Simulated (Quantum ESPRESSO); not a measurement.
# Neighbours in CsVI₃, shell by shell

CsVI₃ (space group P6₃/mmc, No. 194), with a = 7.983 Å and c = 6.776 Å. This is the relaxed structure, by PBEsol in Quantum ESPRESSO.

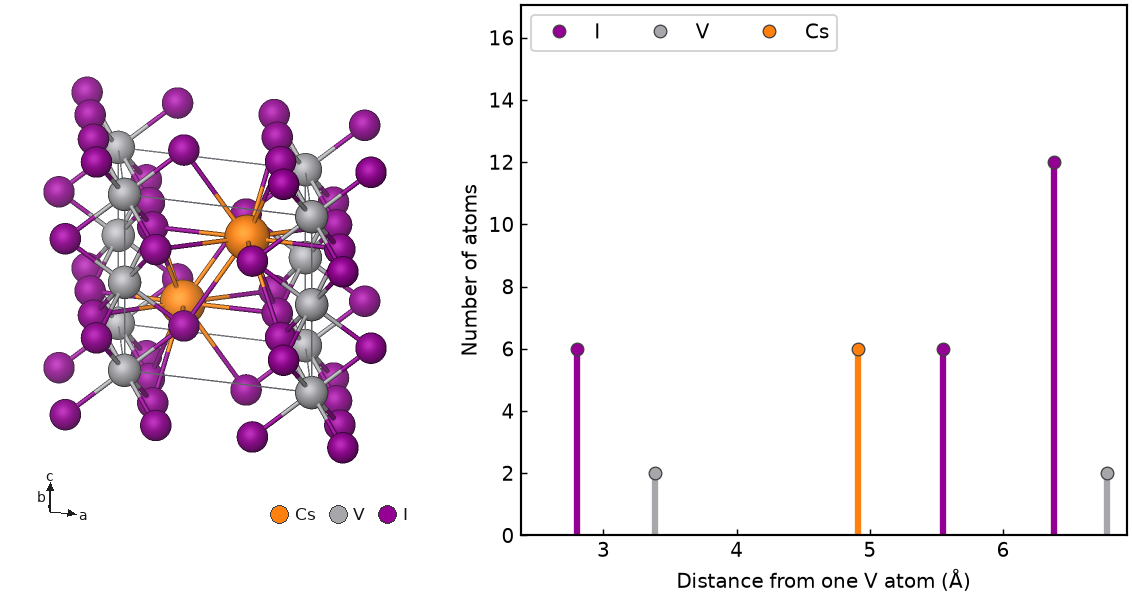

Counting outward from one V, the atoms come in shells: 6 I at 2.80 Å, 2 V at 3.39 Å, 6 Cs at 4.91 Å and 6 I at 5.55 Å. A pair distribution function has its peaks at these distances, each broadened by the atoms' motion. The nearest other V atoms lie 3.39 Å away, 1.21 times as far as the first shell.

| distance (Å) | element | atoms |
| --- | --- | --- |
| 2.799 | I | 6 |
| 3.388 | V | 2 |
| 4.910 | Cs | 6 |
| 5.549 | I | 6 |
| 6.383 | I | 12 |
| 6.776 | V | 2 |

The run (Quantum ESPRESSO's pw.x, cell relaxation, PBEsol, spin-polarised, CsVI3, 10 atoms, k-mesh 3×3×4, cutoff 612.3 eV) took 29 min on 4 MPI ranks of Arm Neoverse V1, shared host.

[This study's Quantum ESPRESSO runs used version 7.5.]
